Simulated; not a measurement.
# Structure of FeGe₂

FeGe₂ in the tetragonal space group I4/mcm; a = 5.737 Å and c = 4.854 Å. Cell and atoms were relaxed with LDA.

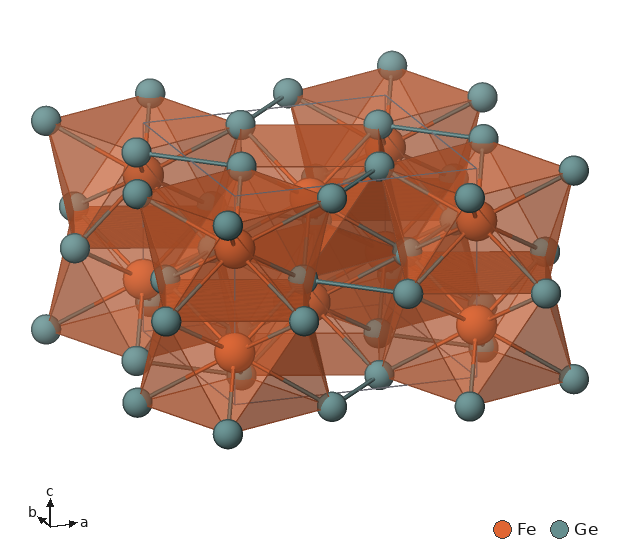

The Fe atoms sit inside the shaded polyhedra. Thin lines mark the conventional cell. Atoms beyond the cell are drawn where they complete the neighbours of those inside.

Around each Fe lie eight Ge, at the corners of a square antiprism, 2.48 Å away. The FeGe₈ square antiprisms share faces, edges and corners with one another. Each Ge is bound to four Fe and one Ge. The bonds link all atoms into one three-dimensional net.

The conventional cell holds 4 formula units in 159.7 Å³, which makes a density of 8.36 g/cm³.

The run (cell relaxation, LDA, spin-polarised, FeGe2, 6 atoms, k-mesh 8×8×8, cutoff 420 eV) took 1.7 min on 4 threads of Arm Neoverse V1, shared host.
